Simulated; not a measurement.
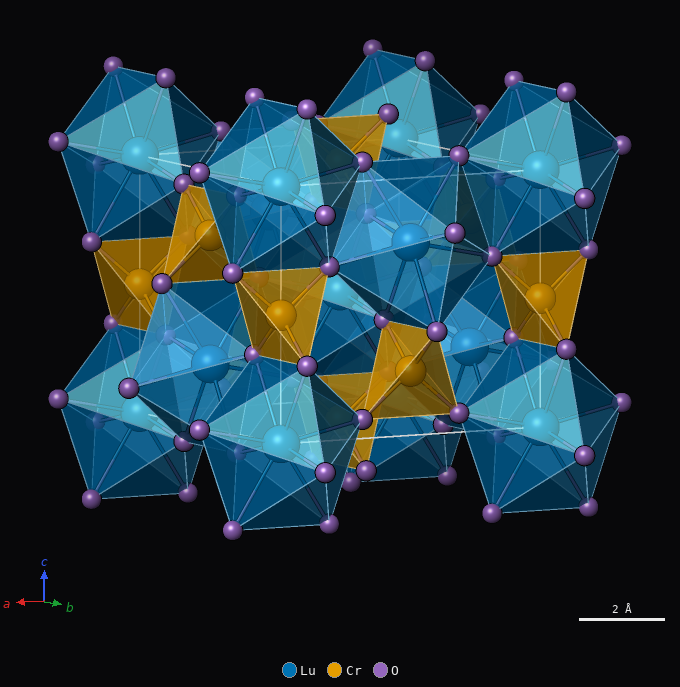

Figure 1. The structure as given in the input (polyhedral view of the cell 2 times as large as that of the calculation, set on its symmetry axes, seen at an oblique angle; polyhedra are completed across the faces of the cell). An atom can appear more than once, as a periodic image.

**Geometry relaxation, with input and output: LuCrO4 (part 1 of 2)**

- system: LuCrO4 (I4₁/amd, 12 atoms in the cell)
- method: DFT PBEsol, scalar-relativistic, plane waves, PAW, spin-polarised

The structure derives from an entry of the Crystallography Open Database. Figures and captions count atoms from 1; the log counts them from 0 in places.

**The program's output**
```
Lu: projections on atomic orbitals take those of the free atom [Kr 4d10] 4f14 5s2 5p6 5d1 6s2, of charge +0.00 (hamiltonian.pseudopotentials.projection_atoms); the dataset's partial waves leave at most 5.1e-5 of an orbital's norm unspanned inside its sphere
Engine: dft, aarch64-unknown-linux-gnu
Pseudopotentials: kind: paw
Pseudopotential: Lu, paw, valence charge 25, recommended cutoff 420 eV (normal), Lu.paw
Pseudopotential: Cr, paw, valence charge 14, recommended cutoff 420 eV (normal), Cr.paw
Pseudopotential: O, paw, valence charge 6, recommended cutoff 420 eV (normal), O.paw
Functional definition: PBEsol
  exchange = pbesol_x
  correlation = pbesol_c
Crystal: 12 atoms, lattice volume = 149.858 Å³
Basis set: ecut = 420 eV, 2927 PW (Γ), exchange–correlation on 80×80×80 points (8 copies of the dense FFT grid, shifted against one another)
Bands: 77, of which v1, the nominal top of the filled ones, is band 63 counted from 1 (62 counted from 0)
Symmetry: 16 space group operations
Space group: I41/amd (ITA 141), of the structure as read, at distance tolerance 5.3e-5 Å
Magnetic group: BNS 141.551 (UNI 1211), of the structure as read, at distance tolerance 5.3e-5 Å
k-points: 59 of 512
Non-local potential: Lu, projectors of the file, l = 0: 3, l = 1: 2, l = 2: 2, l = 3: 3
Non-local potential: Cr, projectors of the file, l = 0: 3, l = 1: 2, l = 2: 3, l = 3: 1
Non-local potential: O, projectors of the file, l = 0: 2, l = 1: 2, l = 2: 1
PAW form: soft (Blöchl's): semilocal exchange-correlation on the pseudo side does not see the compensation charge
PAW frozen core: Lu, regenerated for the run's functional, and the local potential with it (the file was generated under x = pbe(κ = 0.804, μ = 0.2195149727645171), c = pbe(β = 0.06672455060314922))
PAW frozen core: Cr, regenerated for the run's functional, and the local potential with it (the file was generated under x = pbe(κ = 0.804, μ = 0.2195149727645171), c = pbe(β = 0.06672455060314922))
PAW frozen core: O, regenerated for the run's functional, and the local potential with it (the file was generated under x = pbe(κ = 0.804, μ = 0.2195149727645171), c = pbe(β = 0.06672455060314922))
PAW one-centre angular grid: Lu, 590 points (default); XC on 64 Gauss nodes
PAW one-centre angular grid: Cr, 590 points (default); XC on 64 Gauss nodes
PAW one-centre angular grid: O, 110 points (default); XC on 64 Gauss nodes
Initial density: superposition of atomic densities (chi_scale 0.1, normalization cell, long waves kept (reshape's long-wave potential 0.02 eV rms))
Starting moments: Σ|m| = 1.6 μB on 2 of 12 sites
Initial wavefunctions: pseudopotential atomic-orbital guess
Functional: x = pbesol(κ = 0.804, μ = 0.12345679012345678), c = pbesol(β = 0.046)
SCF iter   1: F=—  HF=-40429.558978 eV  |F-HF|=—  |Δ(HF+E_count)|=         —  Δρ=9.49e-2 (↑9.49e-2 ↓7.12e-2)  dr2=6.47e1  dr2_m=3.05e-1  M=1.296 μB ∫|m|=1.430 μB  β_m=0.30  ethr=3.10e-3  ⟨swp⟩=5.5  Hψ=37486  notcnv=0
preconditioner: auto → Kerker (q_TF=auto, 2.651 Å⁻¹)  [metal: Δε(μ)=0.001 eV  Ē_g=12.170 eV  σ=0.050 eV  W_gap=0.01  n_scr=46 (ndim 8)  ℏωp=29.4 eV  f_vac=0.021  D(μ)=12.36/eV (n_scr^D=158)]
spin=Collinear: Kerker preconditioning applied to the charge; magnetization (m = ρ↑ − ρ↓) channel mixes plain (no charge-response kernel on spin).
SCF iter   2: F=—  HF=-40422.524498 eV  |F-HF|=—  |Δ(HF+E_count)|=    7.03e0  Δρ=3.66e-2 (↑3.66e-2 ↓3.41e-2)  dr2=9.46e0  dr2_m=1.67e-1  M=1.848 μB ∫|m|=2.005 μB  β_m=1.00  ethr=3.10e-3  ⟨swp⟩=4.8  Hψ=21288  notcnv=0  defer=622
SCF iter   3: F=—  HF=-40420.894236 eV  |F-HF|=—  |Δ(HF+E_count)|=    1.63e0  Δρ=2.24e-2 (↑2.20e-2 ↓2.24e-2)  dr2=5.33e0  dr2_m=1.02e-2  M=1.932 μB ∫|m|=2.123 μB  β_m=1.00  ethr=3.10e-3  ⟨swp⟩=3.0  Hψ=16441  notcnv=0  defer=646
SCF iter   4: F=—  HF=-40419.226271 eV  |F-HF|=—  |Δ(HF+E_count)|=    1.67e0  Δρ=1.19e-2 (↑1.19e-2 ↓9.02e-3)  dr2=8.11e-1  dr2_m=2.13e-2  M=1.892 μB ∫|m|=2.056 μB  β_m=1.00  ethr=3.10e-3  ⟨swp⟩=3.5  Hψ=18365  notcnv=0  defer=812
SCF iter   5: F=—  HF=-40419.164450 eV  |F-HF|=—  |Δ(HF+E_count)|=   6.18e-2  Δρ=8.93e-3 (↑8.93e-3 ↓7.83e-3)  dr2=3.17e-1  dr2_m=2.90e-3  M=1.946 μB ∫|m|=2.106 μB  β_m=1.00  ethr=6.43e-4  ⟨swp⟩=3.3  Hψ=21205  notcnv=0  defer=814
SCF iter   6: F=—  HF=-40419.217841 eV  |F-HF|=—  |Δ(HF+E_count)|=   5.34e-2  Δρ=6.72e-3 (↑6.72e-3 ↓4.78e-3)  dr2=1.27e-1  dr2_m=6.48e-3  M=1.996 μB ∫|m|=2.175 μB  β_m=1.00  ethr=2.51e-4  ⟨swp⟩=3.2  Hψ=23268  notcnv=0  defer=861
SCF iter   7: F=—  HF=-40419.202735 eV  |F-HF|=—  |Δ(HF+E_count)|=   1.51e-2  Δρ=5.03e-3 (↑5.03e-3 ↓2.53e-3)  dr2=3.80e-2  dr2_m=6.04e-3  M=1.978 μB ∫|m|=2.148 μB  β_m=0.30  ethr=1.01e-4  ⟨swp⟩=3.2  Hψ=16010  notcnv=0  defer=861
Mixer restart at iter 7: flushing history
spin-set hold released at iteration 7 (site moments contracting): the magnetisation degrees of freedom join the quasi-Newton model from the next iteration; the mixer history was flushed
SCF iter   8: F=—  HF=-40419.197338 eV  |F-HF|=—  |Δ(HF+E_count)|=   5.40e-3  Δρ=2.49e-3 (↑2.49e-3 ↓1.20e-3)  dr2=7.61e-3  dr2_m=1.99e-3  M=1.993 μB ∫|m|=2.169 μB  β_m=0.36  ethr=3.02e-5  ⟨swp⟩=3.0  Hψ=16093  notcnv=0  defer=861
SCF iter   9: F=—  HF=-40419.206159 eV  |F-HF|=—  |Δ(HF+E_count)|=   8.82e-3  Δρ=1.25e-3 (↑1.22e-3 ↓1.25e-3)  dr2=4.43e-3  dr2_m=6.73e-4  M=1.998 μB ∫|m|=2.179 μB  β_m=0.68  ethr=6.04e-6  ⟨swp⟩=2.3  Hψ=16250  notcnv=0  defer=822
SCF iter  10: F=—  HF=-40419.217045 eV  |F-HF|=—  |Δ(HF+E_count)|=   1.09e-2  Δρ=1.44e-3 (↑1.44e-3 ↓9.08e-4)  dr2=7.34e-3  dr2_m=1.37e-4  M=2.000 μB ∫|m|=2.195 μB  β_m=0.64  ethr=3.51e-6  ⟨swp⟩=2.9  Hψ=18922  notcnv=0  defer=822
SCF iter  11: F=—  HF=-40419.217014 eV  |F-HF|=—  |Δ(HF+E_count)|=   3.10e-5  Δρ=6.96e-4 (↑4.02e-4 ↓6.96e-4)  dr2=2.28e-3  dr2_m=3.78e-5  M=2.000 μB ∫|m|=2.197 μB  β_m=0.59  ethr=3.51e-6  ⟨swp⟩=2.1  Hψ=16867  notcnv=0  defer=822
SCF iter  12: F=—  HF=-40419.216600 eV  |F-HF|=—  |Δ(HF+E_count)|=   4.15e-4  Δρ=1.84e-4 (↑1.53e-4 ↓1.84e-4)  dr2=3.37e-4  dr2_m=8.06e-6  M=2.000 μB ∫|m|=2.200 μB  β_m=0.71  ethr=1.81e-6  ⟨swp⟩=2.1  Hψ=13192  notcnv=0  defer=822
SCF iter  13: F=—  HF=-40419.216639 eV  |F-HF|=—  |Δ(HF+E_count)|=   3.97e-5  Δρ=9.37e-5 (↑8.58e-5 ↓9.37e-5)  dr2=1.21e-4  dr2_m=1.39e-6  M=2.000 μB ∫|m|=2.200 μB  β_m=0.85  ethr=2.67e-7  ⟨swp⟩=2.0  Hψ=15080  notcnv=0  defer=822
SCF iter  14: F=—  HF=-40419.216674 eV  |F-HF|=—  |Δ(HF+E_count)|=   3.44e-5  Δρ=6.86e-5 (↑6.86e-5 ↓5.59e-5)  dr2=2.42e-5  dr2_m=3.37e-7  M=2.000 μB ∫|m|=2.201 μB  β_m=0.86  ethr=9.62e-8  ⟨swp⟩=2.0  Hψ=15494  notcnv=0  defer=822
SCF iter  15: F=—  HF=-40419.216716 eV  |F-HF|=—  |Δ(HF+E_count)|=   4.20e-5  Δρ=1.48e-5 (↑1.48e-5 ↓1.21e-5)  dr2=4.19e-7  dr2_m=1.20e-7  M=2.000 μB ∫|m|=2.201 μB  β_m=0.93  ethr=1.92e-8  ⟨swp⟩=2.0  Hψ=15938  notcnv=0  defer=822
SCF iter  16: F=—  HF=-40419.216716 eV  |F-HF|=—  |Δ(HF+E_count)|=   4.97e-8  Δρ=7.16e-6 (↑6.80e-6 ↓7.16e-6)  dr2=1.75e-7  dr2_m=1.78e-8  M=2.000 μB ∫|m|=2.201 μB  β_m=0.96  ethr=3.33e-10  ⟨swp⟩=3.1  Hψ=22212  notcnv=0  defer=822
SCF iter  17: F=—  HF=-40419.216716 eV  |F-HF|=—  |Δ(HF+E_count)|=   7.54e-8  Δρ=4.29e-6 (↑2.27e-6 ↓4.29e-6)  dr2=4.45e-8  dr2_m=3.86e-9  M=2.000 μB ∫|m|=2.201 μB  β_m=0.81  ethr=7.94e-11  ⟨swp⟩=17.0  Hψ=62855  notcnv=0
iter 18 did not close the SCF: its close was put off until two iterations running show no level that it waits for move by more than its bar (scf_convergence_deferred on its scf_iter line)
SCF iter  18: F=-40419.216716 eV  HF=-40419.216716 eV  |F-HF|=5.33e-8  |Δ(HF+E_count)|=   5.52e-8  Δρ=3.48e-6 (↑3.48e-6 ↓2.16e-6)  dr2=4.99e-8  dr2_m=9.09e-10  M=2.000 μB ∫|m|=2.201 μB  β_m=0.76  ethr=3.53e-11  ⟨swp⟩=5.7  Hψ=37303  notcnv=0
SCF iter  19: F=-40419.216716 eV  HF=-40419.216716 eV  |F-HF|=3.22e-9  |Δ(HF+E_count)|=   6.22e-9  Δρ=1.04e-6 (↑1.04e-6 ↓4.20e-7)  dr2=2.80e-9  dr2_m=2.56e-10  M=2.000 μB ∫|m|=2.201 μB  ethr=3.53e-11  ⟨swp⟩=3.0  Hψ=34363  notcnv=0
SCF 1 converged in 19 iterations: F = -40419.216716 eV  dr2 = 2.80e-9
  greatest PAW one-centre occupation: 1.000 electrons in one spin orbital (limit 2), on the Cr atom at site 3 (counted from 0), in its partial waves of l = 0
relax step   1: F+E_penalty+E_count = -40419.21671567 eV  Δ(F+E_penalty+E_count) = +0.000e0 eV  max|allowed force component| = 3.233e-2 eV/Å  Δτ_max = 0.0000 Å  P = -0.160 GPa  Ω = 149.858 Å³  (19 SCF iters, dr2 threshold 1.00e-7 eV, accepted)
Crystal: 12 atoms, lattice volume = 149.590 Å³
Initial density: handed on by an earlier stage of this run
Starting moments: Σ|m| = 1.6 μB on 2 of 12 sites; this step starts from the density that it was given
Initial wavefunctions: those handed on with the density
iter 1 solved again at ethr=5.08e-7 eV; its pass at ethr=3.10e-3 eV (dr2=6.40e-4 eV) is discarded
SCF iter   1: F=—  HF=-40419.218439 eV  |F-HF|=—  |Δ(HF+E_count)|=         —  Δρ=2.61e-4 (↑2.51e-4 ↓2.61e-4)  dr2=6.31e-4  dr2_m=1.83e-6  M=2.000 μB ∫|m|=2.201 μB  β_m=0.30  ethr=5.08e-7  ⟨swp⟩=2.1  Hψ=36990  notcnv=0
preconditioner: auto → Kerker (q_TF=auto, 2.651 Å⁻¹)  [metal: Δε(μ)=0.006 eV  Ē_g=12.058 eV  σ=0.050 eV  W_gap=0.07  n_scr=46 (ndim 8)  ℏωp=31.3 eV  f_vac=0.112  D(μ)=7.43/eV (n_scr^D=70)]
spin=Collinear: Kerker preconditioning applied to the charge; magnetization (m = ρ↑ − ρ↓) channel mixes plain (no charge-response kernel on spin).
SCF iter   2: F=—  HF=-40419.218388 eV  |F-HF|=—  |Δ(HF+E_count)|=   5.11e-5  Δρ=1.11e-4 (↑1.11e-4 ↓9.45e-5)  dr2=1.00e-4  dr2_m=1.12e-6  M=2.000 μB ∫|m|=2.201 μB  β_m=0.31  ethr=5.01e-7  ⟨swp⟩=1.5  Hψ=9204  notcnv=0
SCF iter   3: F=—  HF=-40419.218371 eV  |F-HF|=—  |Δ(HF+E_count)|=   1.68e-5  Δρ=8.22e-5 (↑8.22e-5 ↓7.31e-5)  dr2=7.48e-5  dr2_m=6.50e-7  M=2.000 μB ∫|m|=2.201 μB  β_m=0.53  ethr=7.95e-8  ⟨swp⟩=1.1  Hψ=9348  notcnv=0
SCF iter   4: F=—  HF=-40419.218351 eV  |F-HF|=—  |Δ(HF+E_count)|=   2.00e-5  Δρ=4.67e-5 (↑4.67e-5 ↓4.42e-5)  dr2=1.58e-5  dr2_m=7.78e-8  M=2.000 μB ∫|m|=2.201 μB  β_m=0.64  ethr=5.94e-8  ⟨swp⟩=2.0  Hψ=15221  notcnv=0
SCF iter   5: F=—  HF=-40419.218350 eV  |F-HF|=—  |Δ(HF+E_count)|=   1.43e-6  Δρ=2.35e-5 (↑2.35e-5 ↓2.33e-5)  dr2=4.29e-6  dr2_m=1.75e-8  M=2.000 μB ∫|m|=2.201 μB  β_m=0.64  ethr=1.25e-8  ⟨swp⟩=2.3  Hψ=16465  notcnv=0
SCF iter   6: F=—  HF=-40419.218350 eV  |F-HF|=—  |Δ(HF+E_count)|=   4.08e-7  Δρ=3.14e-5 (↑3.14e-5 ↓2.96e-5)  dr2=4.90e-6  dr2_m=4.10e-9  M=2.000 μB ∫|m|=2.201 μB  β_m=0.52  ethr=3.40e-9  ⟨swp⟩=3.0  Hψ=17468  notcnv=0
SCF iter   7: F=—  HF=-40419.218349 eV  |F-HF|=—  |Δ(HF+E_count)|=   1.20e-6  Δρ=7.56e-6 (↑7.56e-6 ↓7.46e-6)  dr2=2.98e-7  dr2_m=4.62e-10  M=2.000 μB ∫|m|=2.201 μB  β_m=0.76  ethr=3.40e-9  ⟨swp⟩=2.1  Hψ=12975  notcnv=0
SCF iter   8: F=-40419.218349 eV  HF=-40419.218349 eV  |F-HF|=2.62e-8  |Δ(HF+E_count)|=   1.04e-7  Δρ=4.44e-6 (↑4.44e-6 ↓3.87e-6)  dr2=6.37e-8  dr2_m=4.79e-10  M=2.000 μB ∫|m|=2.201 μB  ethr=1.07e-10  ⟨swp⟩=9.0  Hψ=51538  notcnv=0
SCF 2 converged in 8 iterations: F = -40419.218349 eV  dr2 = 6.37e-8
relax step   2: F+E_penalty+E_count = -40419.21834909 eV  Δ(F+E_penalty+E_count) = -1.633e-3 eV  max|allowed force component| = 9.485e-3 eV/Å  Δτ_max = 0.0017 Å  P = +0.065 GPa  Ω = 149.590 Å³  energy of the carried Pulay correction = +1.220e-3 eV  (8 SCF iters, dr2 threshold 1.34e-7 eV, accepted)
Crystal: 12 atoms, lattice volume = 149.628 Å³
iter 1 solved again at ethr=5.50e-9 eV; its pass at ethr=3.10e-3 eV (dr2=6.92e-6 eV) is discarded
SCF iter   1: F=—  HF=-40419.218262 eV  |F-HF|=—  |Δ(HF+E_count)|=         —  Δρ=6.69e-5 (↑6.69e-5 ↓5.23e-5)  dr2=5.60e-6  dr2_m=1.02e-6  M=2.000 μB ∫|m|=2.201 μB  β_m=0.30  ethr=5.50e-9  ⟨swp⟩=3.0  Hψ=46221  notcnv=0  defer=1
preconditioner: auto → Kerker (q_TF=auto, 2.651 Å⁻¹)  [metal: Δε(μ)=0.007 eV  Ē_g=12.051 eV  σ=0.050 eV  W_gap=0.08  n_scr=46 (ndim 8)  ℏωp=31.3 eV  f_vac=0.113  D(μ)=7.43/eV (n_scr^D=70)]
spin=Collinear: Kerker preconditioning applied to the charge; magnetization (m = ρ↑ − ρ↓) channel mixes plain (no charge-response kernel on spin).
SCF iter   2: F=—  HF=-40419.218262 eV  |F-HF|=—  |Δ(HF+E_count)|=   1.85e-7  Δρ=4.82e-5 (↑4.82e-5 ↓3.88e-5)  dr2=3.07e-6  dr2_m=5.55e-7  M=2.000 μB ∫|m|=2.201 μB  β_m=0.65  ethr=4.44e-9  ⟨swp⟩=1.0  Hψ=9089  notcnv=0
SCF iter   3: F=—  HF=-40419.218263 eV  |F-HF|=—  |Δ(HF+E_count)|=   7.54e-7  Δρ=1.90e-5 (↑1.90e-5 ↓1.35e-5)  dr2=1.53e-6  dr2_m=2.63e-8  M=2.000 μB ∫|m|=2.202 μB  β_m=0.51  ethr=2.44e-9  ⟨swp⟩=2.0  Hψ=15826  notcnv=0
SCF iter   4: F=—  HF=-40419.218262 eV  |F-HF|=—  |Δ(HF+E_count)|=   1.59e-7  Δρ=6.47e-6 (↑5.72e-6 ↓6.47e-6)  dr2=1.23e-7  dr2_m=1.06e-8  M=2.000 μB ∫|m|=2.202 μB  β_m=0.76  ethr=1.21e-9  ⟨swp⟩=2.5  Hψ=15644  notcnv=0
SCF iter   5: F=-40419.218262 eV  HF=-40419.218262 eV  |F-HF|=2.71e-8  |Δ(HF+E_count)|=   7.12e-9  Δρ=2.69e-6 (↑2.69e-6 ↓1.97e-6)  dr2=2.54e-8  dr2_m=7.33e-10  M=2.000 μB ∫|m|=2.202 μB  ethr=3.87e-11  ⟨swp⟩=8.7  Hψ=49427  notcnv=0
SCF 3 converged in 5 iterations: F = -40419.218262 eV  dr2 = 2.54e-8
relax step   3: F+E_penalty+E_count = -40419.21826236 eV  Δ(F+E_penalty+E_count) = +8.673e-5 eV  max|allowed force component| = 4.318e-3 eV/Å  Δτ_max = 0.0010 Å  P = +0.026 GPa  Ω = 149.628 Å³  energy of the carried Pulay correction = +1.046e-3 eV  (5 SCF iters, dr2 threshold 4.87e-8 eV, accepted)
Initial wavefunctions: pseudopotential atomic-orbital guess (no wavefunctions were taken with the density)
iter 1 solved again at ethr=2.20e-7 eV; its pass at ethr=3.10e-3 eV (dr2=2.78e-4 eV) is discarded
SCF iter   1: F=—  HF=-40419.217280 eV  |F-HF|=—  |Δ(HF+E_count)|=         —  Δρ=8.72e-6 (↑8.72e-6 ↓8.34e-6)  dr2=1.29e-7  dr2_m=1.36e-9  M=2.000 μB ∫|m|=2.202 μB  β_m=0.30  ethr=2.20e-7  ⟨swp⟩=4.3  Hψ=74714  notcnv=0
eigensolver tolerance schedule: the retry pair's looser diagonalisation over-reported the residual by 2145.54 of it (diagonalisation noise at 0.18 of the residual, at the tolerance the schedule requests for it); recorded, not acted on — ethr = c·dr2/N_el stays at c = 1.0e-1
spin=Collinear: Kerker preconditioning applied to the charge; magnetization (m = ρ↑ − ρ↓) channel mixes plain (no charge-response kernel on spin).
SCF iter   2: F=—  HF=-40419.217279 eV  |F-HF|=—  |Δ(HF+E_count)|=   6.73e-7  Δρ=5.32e-6 (↑5.00e-6 ↓5.32e-6)  dr2=4.57e-8  dr2_m=4.36e-10  M=2.000 μB ∫|m|=2.202 μB  β_m=0.32  ethr=1.03e-10  ⟨swp⟩=3.9  Hψ=25424  notcnv=0
SCF iter   3: F=—  HF=-40419.217279 eV  |F-HF|=—  |Δ(HF+E_count)|=   1.63e-8  Δρ=3.61e-6 (↑3.61e-6 ↓3.53e-6)  dr2=1.53e-8  dr2_m=3.29e-10  M=2.000 μB ∫|m|=2.202 μB  β_m=0.46  ethr=3.63e-11  ⟨swp⟩=1.6  Hψ=9828  notcnv=0
SCF iter   4: F=—  HF=-40419.217279 eV  |F-HF|=—  |Δ(HF+E_count)|=   2.04e-8  Δρ=1.06e-6 (↑1.06e-6 ↓8.55e-7)  dr2=4.19e-9  dr2_m=6.05e-11  M=2.000 μB ∫|m|=2.202 μB  β_m=0.53  ethr=1.21e-11  ⟨swp⟩=2.0  Hψ=14781  notcnv=0
SCF iter   5: F=—  HF=-40419.217279 eV  |F-HF|=—  |Δ(HF+E_count)|=  9.75e-10  Δρ=3.08e-7 (↑3.08e-7 ↓3.02e-7)  dr2=7.72e-10  dr2_m=1.10e-11  M=2.000 μB ∫|m|=2.202 μB  β_m=0.65  ethr=3.33e-12  ⟨swp⟩=2.2  Hψ=15941  notcnv=0
SCF iter   6: F=—  HF=-40419.217279 eV  |F-HF|=—  |Δ(HF+E_count)|=  2.11e-10  Δρ=1.88e-7 (↑1.88e-7 ↓1.83e-7)  dr2=3.70e-10  dr2_m=2.61e-12  M=2.000 μB ∫|m|=2.202 μB  β_m=0.65  ethr=1.00e-12  ⟨swp⟩=2.1  Hψ=13282  notcnv=0
SCF iter   7: F=—  HF=-40419.217279 eV  |F-HF|=—  |Δ(HF+E_count)|=  9.46e-11  Δρ=1.66e-7 (↑1.66e-7 ↓1.63e-7)  dr2=1.48e-10  dr2_m=5.76e-13  M=2.000 μB ∫|m|=2.202 μB  β_m=0.62  ethr=1.00e-12  ⟨swp⟩=2.6  Hψ=15963  notcnv=0
SCF iter   8: F=-40419.217279 eV  HF=-40419.217279 eV  |F-HF|=0.00e0  |Δ(HF+E_count)|=    0.00e0  Δρ=4.05e-8 (↑4.05e-8 ↓3.70e-8)  dr2=9.04e-12  dr2_m=2.52e-13  M=2.000 μB ∫|m|=2.202 μB  ethr=1.00e-12  ⟨swp⟩=5.1  Hψ=39264  notcnv=0
SCF 4 converged in 8 iterations: F = -40419.217279 eV  dr2 = 9.04e-12
relax step   4: F+E_penalty+E_count = -40419.21727934 eV  Δ(F+E_penalty+E_count) = +9.830e-4 eV  max|allowed force component| = 4.294e-3 eV/Å  Δτ_max = 0.0000 Å  P = +0.014 GPa  Ω = 149.628 Å³  stress off target by 3.57e-2 GPa  SCF on the basis re-selected at this cell (its energy is not comparable with the rows above)  (8 SCF iters)
```

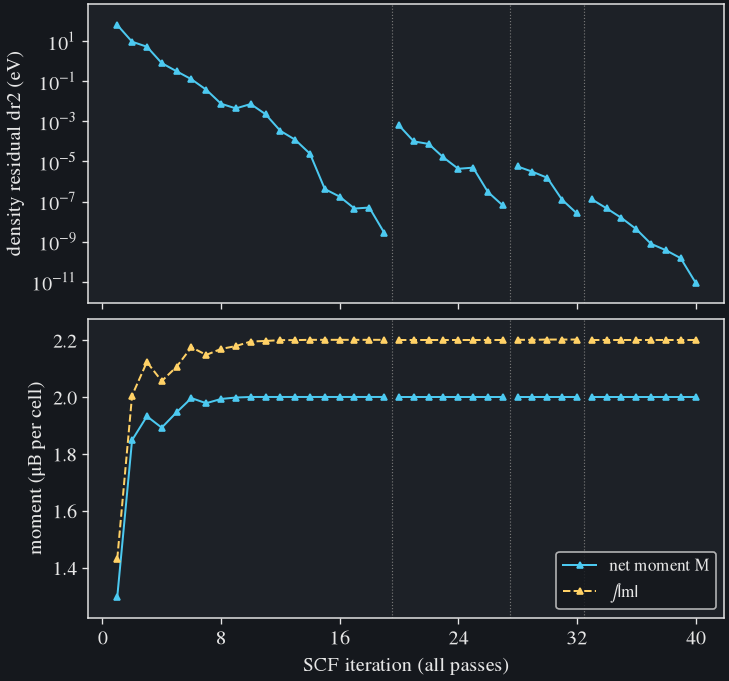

Figure 2. Convergence of the self-consistent field: density residual dr2 and magnetic moment against the SCF iteration. The dotted lines part the SCF passes of the relaxation: geometry steps, rejected trials and re-solves on a re-selected basis. The passes take 19, 8, 5 and 8 iterations. The net moment goes from 1.3 to 2.0 μB per cell.

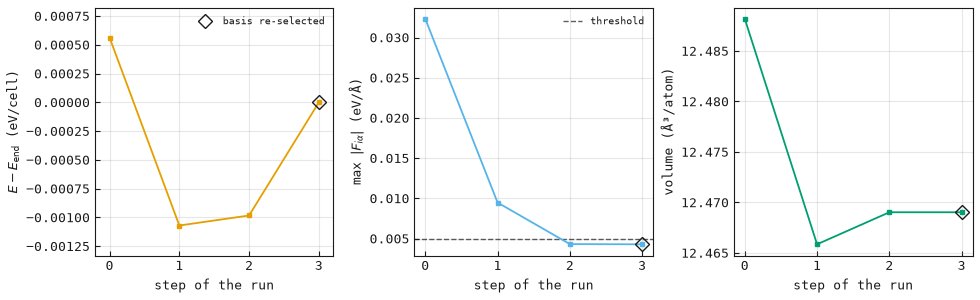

Figure 3. Progress of the relaxation, step by step (the first geometry is step 0 here and step 1 in the log). The energy falls by 1.5 meV per cell of the calculation in 2 geometry steps. The largest force component goes from 0.032 to 0.0043 eV/Å. The pressure goes from −0.16 to 0.01 GPa. The atoms keep their places relative to the cell (all moves are under 0.005 Å). A last SCF at the same geometry on a re-selected plane-wave basis shifts the energy by +1.0 meV per cell of the calculation.

The PBEsol cell relaxation behind this (12 atoms in its input) took 72 s on 8 threads of Arm Neoverse V2, with a peak memory of 1.5 GiB. The command was `dft run input.yaml --threads 8 --pin off --max-ram 14336MiB --backend cpu --events-out ev --progress --plain --runs-dir out`. The host was shared with other jobs. The program was a development build.
